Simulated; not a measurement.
# ZrCl (sextet): B3LYP, wB97M-V, B2PLYP over vertical spin and charge gaps, def2-QZVPP

How well do these functionals follow the top wave-function level for ZrCl (sextet) over vertical spin and charge gaps?

Method: def2-QZVPP, all electrons in the functionals, frozen cores in the correlation of double hybrids and RPA; program: unnamed code, Gaussian basis.

Plan: B3LYP, wB97M-V, B2PLYP, at charge 0, sextet; charge 0, quartet; charge 0, octet; charge 1, quintet; charge 1, septet.

## Step 1: What is computed

The geometry is a PBE0/def2-TZVP stationary point (not a proven minimum). No spin-orbit coupling is included. Elements past krypton take def2 core potentials.

2 atoms, charge 0, spin multiplicity 6.

Atoms are counted from 1 here; the program's logs count them from 0.

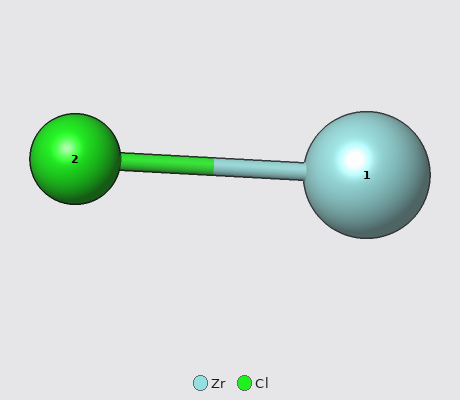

The structure; zirconium light teal, chlorine green; atoms are numbered from 1 in the order of the file.

No dispersion term is added; wB97M-V holds VV10 nonlocal correlation. B3LYP takes the VWN-RPA correlation.

The geometry shown and the zero of energy belong to the point charge 0, sextet. The yardstick, UCCSD(T), and other wave-function levels (R restricted, U unrestricted, valence and pair active spaces) come from earlier runs.

## Step 2: B3LYP, charge 0, sextet

File in.yaml:

```yaml
crystal:
  periodic: [false, false, false]
  atoms:
    - {symbol: Zr, position_ang: [0.000000, 0.000000, 0.000000]}
    - {symbol: Cl, position_ang: [0.000000, 0.000000, 3.133000]}
basis:
  gaussian: {orbitals: "def2-QZVPP.json"}
magnetization: {spin_polarized: true, initial_magnetization: 5}
hamiltonian: {xc: {name: B3LYP}}
```

Started as:

```console
> dft run in.yaml --threads 2 --pin off --events-out ev --progress --plain --max-ram 24576MiB --backend cuda --devices 0, --max-vram 18GiB
```

The program printed:

```text
Functional definition: B3LYP
  name "B3LYP"
  cite "Stephens, Devlin, Chabalowski & Frisch, J. Phys. Chem. 98, 11623 (1994) doi:10.1021/j100096a001"
  cite "Becke, Phys. Rev. A 38, 3098 (1988) doi:10.1103/PhysRevA.38.3098"
  cite "Lee, Yang & Parr, Phys. Rev. B 37, 785 (1988) doi:10.1103/PhysRevB.37.785"
  cite "Vosko, Wilk & Nusair, Can. J. Phys. 58, 1200 (1980) doi:10.1139/p80-159"
  parameter a0 = 0.2
  parameter ax = 0.72
  parameter ac = 0.81
  exchange = (1 - a0 - ax)*slater_x + ax*b88_x + a0*exact_x
  correlation = (1 - ac)*vwn_rpa_c + ac*lyp_c
759 factors; their error is unknown
mean field evaluation 1: about -13796.7748 eV, gradient 1.7e1 eV
mean field evaluation 2: about -13796.6715 eV, gradient 1.8e1 eV
mean field evaluation 4: about -13798.5895 eV, gradient 3.1e-1 eV
mean field evaluation 8: about -13798.6088 eV, gradient 1.1e-1 eV
mean field evaluation 16: about -13798.6088 eV, gradient 3.4e-4 eV
mean field evaluation 32: about -13798.6088 eV, gradient 1.0e-3 eV
mean field -13798.60881593 eV, -507.0895209524 hartree, gradient 4.7e-6 eV, S^2 8.754403; 3 other end points of the search recorded, 0 dependent functions left out
reference -13798.60901906 eV, -507.0895284173 hartree; 17, 12 occupied and 134, 139 virtual orbitals, 759 factors
Total energy: -13798.60901906 eV, -507.0895284173 hartree
```

It took 3.9 s on 1 × H100 (card shared with other runs) with 2 threads of AMD EPYC 7R13, shared host; peak host memory 0.81 GiB.

From the report: ⟨S²⟩ of the determinant 8.754 (pure sextet: 8.75).

## Step 3: B3LYP, charge 0, quartet

Changes to in.yaml since step 2:

```diff
@@ -7,3 +7,3 @@
   gaussian: {orbitals: "def2-QZVPP.json"}
-magnetization: {spin_polarized: true, initial_magnetization: 5}
+magnetization: {spin_polarized: true, initial_magnetization: 3}
 hamiltonian: {xc: {name: B3LYP}}
```

Same command.

The program printed (excerpt; [...] marks lines left out):

```text
Functional definition: B3LYP
  name "B3LYP"
  cite "Stephens, Devlin, Chabalowski & Frisch, J. Phys. Chem. 98, 11623 (1994) doi:10.1021/j100096a001"
  cite "Becke, Phys. Rev. A 38, 3098 (1988) doi:10.1103/PhysRevA.38.3098"
  cite "Lee, Yang & Parr, Phys. Rev. B 37, 785 (1988) doi:10.1103/PhysRevB.37.785"
  cite "Vosko, Wilk & Nusair, Can. J. Phys. 58, 1200 (1980) doi:10.1139/p80-159"
[...]
759 factors; their error is unknown
[...]
mean field -13802.14645173 eV, -507.2195266701 hartree, gradient 8.7e-6 eV, S^2 3.752815; 7 other end points of the search recorded, 0 dependent functions left out
reference -13802.14665327 eV, -507.2195340768 hartree; 16, 13 occupied and 135, 138 virtual orbitals, 759 factors
Total energy: -13802.14665327 eV, -507.2195340768 hartree
```

Run time: 16 s. Hardware: 1 × H100 (card shared with other runs) with 2 threads of AMD EPYC 7R13, shared host; peak host memory 0.81 GiB.

From the report: ⟨S²⟩ of the determinant 3.753 (pure quartet: 3.75).

From charge 0, sextet: -341.3 kJ/mol.

## Step 4: B3LYP, charge 0, octet

Changes to in.yaml since step 3:

```diff
@@ -7,3 +7,3 @@
   gaussian: {orbitals: "def2-QZVPP.json"}
-magnetization: {spin_polarized: true, initial_magnetization: 3}
+magnetization: {spin_polarized: true, initial_magnetization: 7}
 hamiltonian: {xc: {name: B3LYP}}
```

Same command.

The program printed (excerpt; [...] marks lines left out):

```text
Functional definition: B3LYP
  name "B3LYP"
  cite "Stephens, Devlin, Chabalowski & Frisch, J. Phys. Chem. 98, 11623 (1994) doi:10.1021/j100096a001"
  cite "Becke, Phys. Rev. A 38, 3098 (1988) doi:10.1103/PhysRevA.38.3098"
  cite "Lee, Yang & Parr, Phys. Rev. B 37, 785 (1988) doi:10.1103/PhysRevB.37.785"
  cite "Vosko, Wilk & Nusair, Can. J. Phys. 58, 1200 (1980) doi:10.1139/p80-159"
[...]
759 factors; their error is unknown
[...]
mean field -13789.44508145 eV, -506.7527599218 hartree, gradient 1.4e-6 eV, S^2 15.754062; 15 other end points of the search recorded, 0 dependent functions left out
reference -13789.44530175 eV, -506.7527680176 hartree; 18, 11 occupied and 133, 140 virtual orbitals, 759 factors
Total energy: -13789.44530175 eV, -506.7527680176 hartree
```

It took 11 s on 1 × H100 (card shared with other runs) with 2 threads of AMD EPYC 7R13, shared host; peak host memory 0.81 GiB.

From the report: ⟨S²⟩ of the determinant 15.754 (pure octet: 15.75).

From charge 0, sextet: +884.2 kJ/mol.

## Step 5: B3LYP, charge 1, quintet

Changes to in.yaml since step 4:

```diff
@@ -7,3 +7,4 @@
   gaussian: {orbitals: "def2-QZVPP.json"}
-magnetization: {spin_polarized: true, initial_magnetization: 7}
+total_charge: 1
+magnetization: {spin_polarized: true, initial_magnetization: 4}
 hamiltonian: {xc: {name: B3LYP}}
```

The command is unchanged.

The program printed (excerpt; [...] marks lines left out):

```text
Functional definition: B3LYP
  name "B3LYP"
  cite "Stephens, Devlin, Chabalowski & Frisch, J. Phys. Chem. 98, 11623 (1994) doi:10.1021/j100096a001"
  cite "Becke, Phys. Rev. A 38, 3098 (1988) doi:10.1103/PhysRevA.38.3098"
  cite "Lee, Yang & Parr, Phys. Rev. B 37, 785 (1988) doi:10.1103/PhysRevB.37.785"
  cite "Vosko, Wilk & Nusair, Can. J. Phys. 58, 1200 (1980) doi:10.1139/p80-159"
[...]
759 factors; their error is unknown
[...]
mean field -13792.84139163 eV, -506.8775720186 hartree, gradient 4.1e-6 eV, S^2 6.004480; 12 other end points of the search recorded, 0 dependent functions left out
reference -13792.84161020 eV, -506.8775800510 hartree; 16, 12 occupied and 135, 139 virtual orbitals, 759 factors
Total energy: -13792.84161020 eV, -506.8775800510 hartree
```

Wall time 51 s (1 × H100 (card shared with other runs) with 2 threads of AMD EPYC 7R13, shared host); peak host memory 0.81 GiB.

From the report: ⟨S²⟩ of the determinant 6.004 (pure quintet: 6.00).

From charge 0, sextet: +556.5 kJ/mol.

## Step 6: B3LYP, charge 1, septet

Changes to in.yaml since step 5:

```diff
@@ -8,3 +8,3 @@
 total_charge: 1
-magnetization: {spin_polarized: true, initial_magnetization: 4}
+magnetization: {spin_polarized: true, initial_magnetization: 6}
 hamiltonian: {xc: {name: B3LYP}}
```

Same command.

The program printed (excerpt; [...] marks lines left out):

```text
Functional definition: B3LYP
  name "B3LYP"
  cite "Stephens, Devlin, Chabalowski & Frisch, J. Phys. Chem. 98, 11623 (1994) doi:10.1021/j100096a001"
  cite "Becke, Phys. Rev. A 38, 3098 (1988) doi:10.1103/PhysRevA.38.3098"
  cite "Lee, Yang & Parr, Phys. Rev. B 37, 785 (1988) doi:10.1103/PhysRevB.37.785"
  cite "Vosko, Wilk & Nusair, Can. J. Phys. 58, 1200 (1980) doi:10.1139/p80-159"
[...]
759 factors; their error is unknown
[...]
mean field -13785.64945724 eV, -506.6132733049 hartree, gradient 4.6e-6 eV, S^2 12.004322; 2 other end points of the search recorded, 0 dependent functions left out
reference -13785.64967423 eV, -506.6132812790 hartree; 17, 11 occupied and 134, 140 virtual orbitals, 759 factors
Total energy: -13785.64967423 eV, -506.6132812790 hartree
```

Wall time 7.5 s (1 × H100 (card shared with other runs) with 2 threads of AMD EPYC 7R13, shared host); peak host memory 0.81 GiB.

From the report: ⟨S²⟩ of the determinant 12.004 (pure septet: 12.00).

From charge 0, sextet: +1250.4 kJ/mol.

## Step 7: wB97M-V, charge 0, sextet

File in.yaml:

```yaml
crystal:
  periodic: [false, false, false]
  atoms:
    - {symbol: Zr, position_ang: [0.000000, 0.000000, 0.000000]}
    - {symbol: Cl, position_ang: [0.000000, 0.000000, 3.133000]}
basis:
  gaussian: {orbitals: "def2-QZVPP.json"}
magnetization: {spin_polarized: true, initial_magnetization: 5}
hamiltonian: {xc: {name: wB97M-V}}
output: {orbitals: {seedname: orbitals}}
```

Same command.

The program printed (excerpt; [...] marks lines left out):

```text
Functional definition: wB97M-V
  name "wB97M-V"
  cite "Mardirossian & Head-Gordon, J. Chem. Phys. 144, 214110 (2016) doi:10.1063/1.4952647"
  cite "Becke, J. Chem. Phys. 107, 8554 (1997) doi:10.1063/1.475007"
  cite "Vydrov & Van Voorhis, J. Chem. Phys. 133, 244103 (2010) doi:10.1063/1.3521275"
  # Of w^i u^j: cxij and so on, Table III.
[...]
  gx(w, u) = 1 - cx + cx01*u + cx10*w
  gss(w, u) = css00 + css04*u^4 + css10*w + css20*w^2 + css43*w^4*u^3
  gos(w, u) = cos00 + cos10*w + (cos20 + cos21*u)*w^2 + (cos60 + cos61*u)*w^6
[...]
      + integral(e_c_pw_mod_opposite_spin*gos(b97_w_opposite, b97_u_opposite)) + vv10(b, c)
740 factors; their error is unknown
151 factors; integrals over basis functions are off by at most 2.2e-4 eV
[...]
mean field -13794.55871520 eV, -506.9406824958 hartree, gradient 7.3e-6 eV, S^2 8.753849; 3 other end points of the search recorded, 0 dependent functions left out
reference -13794.55875579 eV, -506.9406839875 hartree; 17, 12 occupied and 134, 139 virtual orbitals, 740 factors
Total energy: -13794.55875579 eV, -506.9406839875 hartree
```

It took 23 s on 1 × H100 (card shared with other runs) with 2 threads of AMD EPYC 7R13, shared host; peak host memory 0.95 GiB.

From the report: ⟨S²⟩ of the determinant 8.754 (pure sextet: 8.75).

## Step 8: wB97M-V, charge 0, quartet

Changes to in.yaml since step 7:

```diff
@@ -7,3 +7,3 @@
   gaussian: {orbitals: "def2-QZVPP.json"}
-magnetization: {spin_polarized: true, initial_magnetization: 5}
+magnetization: {spin_polarized: true, initial_magnetization: 3}
 hamiltonian: {xc: {name: wB97M-V}}
```

The command is unchanged.

The program printed (excerpt; [...] marks lines left out):

```text
Functional definition: wB97M-V
  name "wB97M-V"
  cite "Mardirossian & Head-Gordon, J. Chem. Phys. 144, 214110 (2016) doi:10.1063/1.4952647"
  cite "Becke, J. Chem. Phys. 107, 8554 (1997) doi:10.1063/1.475007"
  cite "Vydrov & Van Voorhis, J. Chem. Phys. 133, 244103 (2010) doi:10.1063/1.3521275"
  # Of w^i u^j: cxij and so on, Table III.
[...]
  gx(w, u) = 1 - cx + cx01*u + cx10*w
  gss(w, u) = css00 + css04*u^4 + css10*w + css20*w^2 + css43*w^4*u^3
  gos(w, u) = cos00 + cos10*w + (cos20 + cos21*u)*w^2 + (cos60 + cos61*u)*w^6
[...]
      + integral(e_c_pw_mod_opposite_spin*gos(b97_w_opposite, b97_u_opposite)) + vv10(b, c)
740 factors; their error is unknown
151 factors; integrals over basis functions are off by at most 2.2e-4 eV
[...]
mean field -13798.20853649 eV, -507.0748109544 hartree, gradient 6.5e-6 eV, S^2 3.752403; 9 other end points of the search recorded, 0 dependent functions left out
reference -13798.20858157 eV, -507.0748126111 hartree; 16, 13 occupied and 135, 138 virtual orbitals, 740 factors
Total energy: -13798.20858157 eV, -507.0748126111 hartree
```

Wall time 17 s (1 × H100 (card shared with other runs) with 2 threads of AMD EPYC 7R13, shared host); peak host memory 0.96 GiB.

From the report: ⟨S²⟩ of the determinant 3.752 (pure quartet: 3.75).

From charge 0, sextet: -352.2 kJ/mol.

## Step 9: wB97M-V, charge 0, octet

Changes to in.yaml since step 8:

```diff
@@ -7,3 +7,3 @@
   gaussian: {orbitals: "def2-QZVPP.json"}
-magnetization: {spin_polarized: true, initial_magnetization: 3}
+magnetization: {spin_polarized: true, initial_magnetization: 7}
 hamiltonian: {xc: {name: wB97M-V}}
```

Same command.

The program printed (excerpt; [...] marks lines left out):

```text
Functional definition: wB97M-V
  name "wB97M-V"
  cite "Mardirossian & Head-Gordon, J. Chem. Phys. 144, 214110 (2016) doi:10.1063/1.4952647"
  cite "Becke, J. Chem. Phys. 107, 8554 (1997) doi:10.1063/1.475007"
  cite "Vydrov & Van Voorhis, J. Chem. Phys. 133, 244103 (2010) doi:10.1063/1.3521275"
  # Of w^i u^j: cxij and so on, Table III.
[...]
  gx(w, u) = 1 - cx + cx01*u + cx10*w
  gss(w, u) = css00 + css04*u^4 + css10*w + css20*w^2 + css43*w^4*u^3
  gos(w, u) = cos00 + cos10*w + (cos20 + cos21*u)*w^2 + (cos60 + cos61*u)*w^6
[...]
      + integral(e_c_pw_mod_opposite_spin*gos(b97_w_opposite, b97_u_opposite)) + vv10(b, c)
740 factors; their error is unknown
151 factors; integrals over basis functions are off by at most 2.2e-4 eV
[...]
mean field -13785.33466380 eV, -506.6017048593 hartree, gradient 5.5e-6 eV, S^2 15.753639; 2 other end points of the search recorded, 0 dependent functions left out
reference -13785.33470397 eV, -506.6017063355 hartree; 18, 11 occupied and 133, 140 virtual orbitals, 740 factors
Total energy: -13785.33470397 eV, -506.6017063355 hartree
```

Run time: 7 s. Hardware: 1 × H100 (card shared with other runs) with 2 threads of AMD EPYC 7R13, shared host; peak host memory 1.1 GiB.

From the report: ⟨S²⟩ of the determinant 15.754 (pure octet: 15.75).

From charge 0, sextet: +890.0 kJ/mol.

(Part 1 of 2 ends here.)
